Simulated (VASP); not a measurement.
# Electron bands of SiO₂, by element

SiO₂, trigonal, space group P3₂21 (No. 154), with a = 4.929 Å and c = 5.423 Å. Computed with r²SCAN in VASP (5 × 5 × 4 k-points). The size of the dots shows how much of each state lies on each element, as shares of the weight projected on atoms.

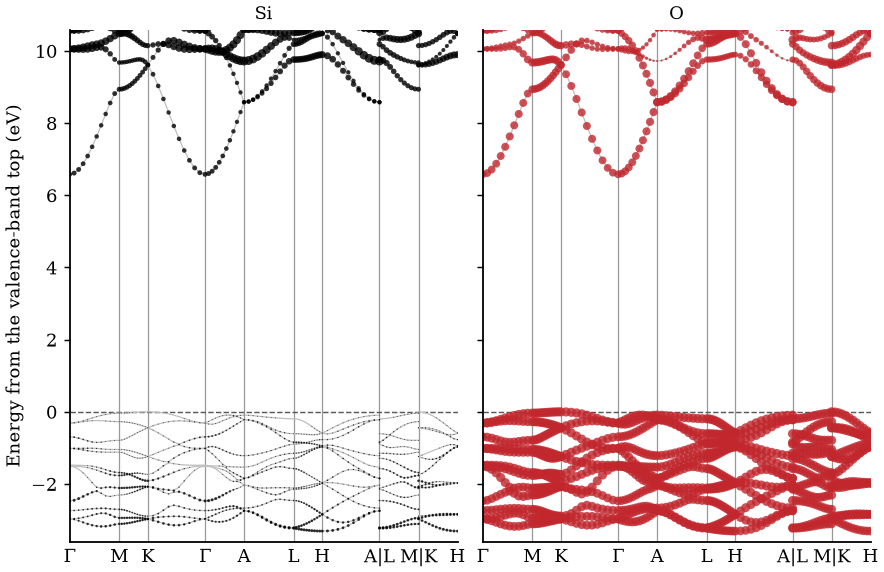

At the valence-band top, at K, nearly all of the weight lies on O. At the conduction-band bottom, at Γ, 71 % of the weight lies on O and 29 % on Si. On the lines shown, the highest filled state is at K, the lowest empty one at Γ. That makes an indirect gap of 6.58 eV. Vertical transitions start at 6.87 eV, between Γ and A (about 9 % of the way from Γ).

Measured cost: 6.2 min on 8 MPI ranks of AMD EPYC 7R43 (Zen 3), shared host (VASP, SCF and bands, r2SCAN, SiO2, 9 atoms, k-mesh 5×5×4, cutoff 520 eV).
